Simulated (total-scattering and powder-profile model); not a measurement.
# How small crystallites broaden the lines of Sr₂CuCO₅

Sr₂CuCO₅ in the tetragonal space group I4̄; a = 7.878 Å and c = 15.311 Å (computed by DFT). The lines were simulated for X-rays of 0.4138 Å with everything equal but the crystallites: large ones, ones of 20 nm and 8 nm, and ones with a microstrain of 0.4 %. The left panel shows the shape that the simulation gives one line, without its neighbours; the right one shows the widths of all lines.

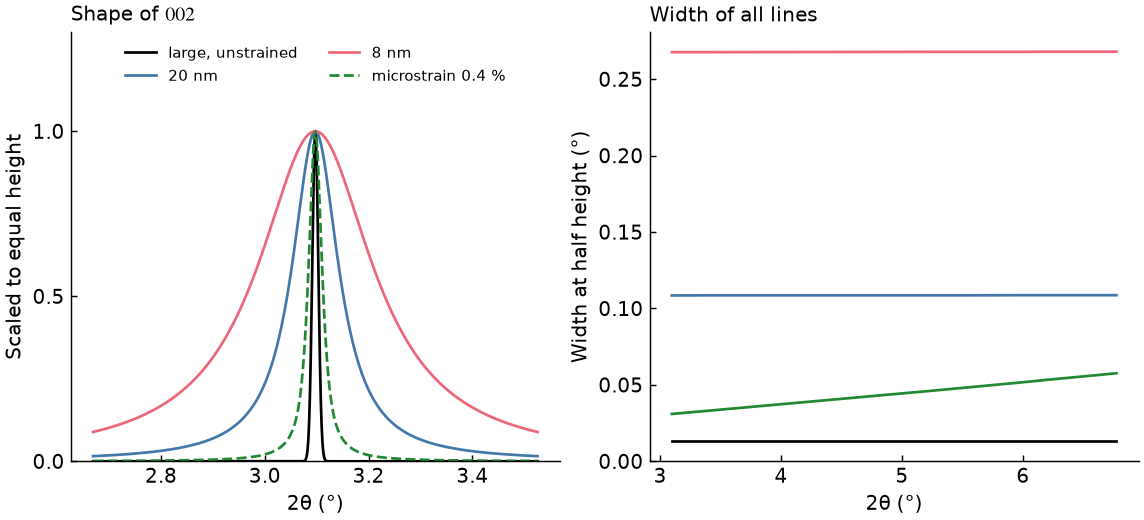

(002) at 3.1° is 0.014° wide for large, unstrained crystallites, which is the instrument's share, and 0.268° for crystallites of 8 nm. Scherrer's formula D = 0.9λ/(β cos θ), with the difference of 0.254° as β, gives 8.4 nm, close to the 8 nm put in. Microstrain, a spread of the lattice constants, broadens lines by 4ε tan θ and so acts most at high angles, while the size broadens them by 1/cos θ, nearly evenly at low angles. That difference tells the two apart. The structure is taken as given: this run doesn't tell whether it is the form that the compound takes at room conditions.
